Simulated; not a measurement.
# Phonon branches of LuH₂

LuH₂ (space group Fm3̄m, No. 225), a = 4.958 Å. Frequencies computed with PBEsol by density-functional perturbation theory on 4 × 4 × 4 wavevectors (a plane-wave cutoff of 420 eV and 12 × 12 × 12 k-points), at the computed lattice constants. The density of states is smoothed a little. Dots mark the points of the path between which the lines are smooth curves.

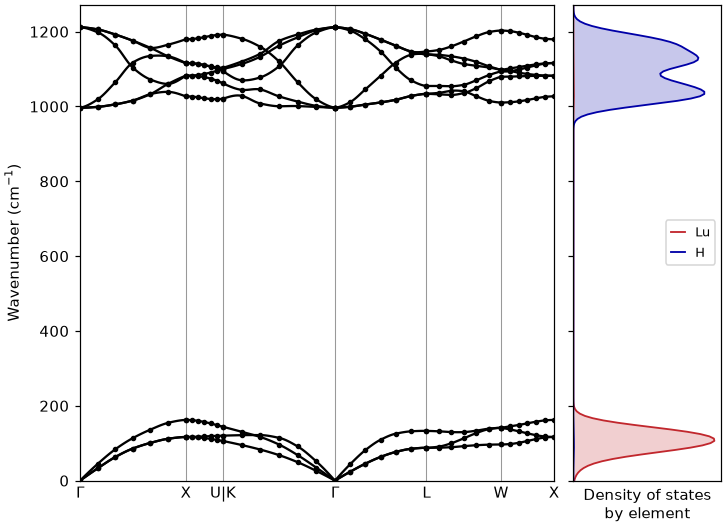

Nine branches are drawn, three for each of the three atoms of the primitive cell. On the lines shown the spectrum ends at 1212 cm⁻¹, at Γ. Between 162 and 997 cm⁻¹ there are no modes; this gap parts the acoustic from the optical branches. Under the gap Lu carries nearly 100 % of the kinetic energy, over it H carries nearly 100 %. The slopes of the acoustic branches next to Γ give speeds of sound towards X of 2.9 km/s for the two transverse waves and 4.0 km/s for the longitudinal one. Along Γ–X, for example, the two lowest branches coincide: they are the transverse acoustic pair, which reaches 117 cm⁻¹ at X. With these modes the heat capacity at 300 K is 42 % of the Dulong–Petit value.

Measured cost: 31 s on 1 × NVIDIA GB200 (shared by up to 2 runs) with 16 threads of Arm Neoverse V2, shared host (DFPT phonons and electron-phonon coupling, PBEsol, LuH2, 3 atoms, k-mesh 12×12×12, cutoff 420 eV, q-mesh 4×4×4, dense mesh 20×20×20).
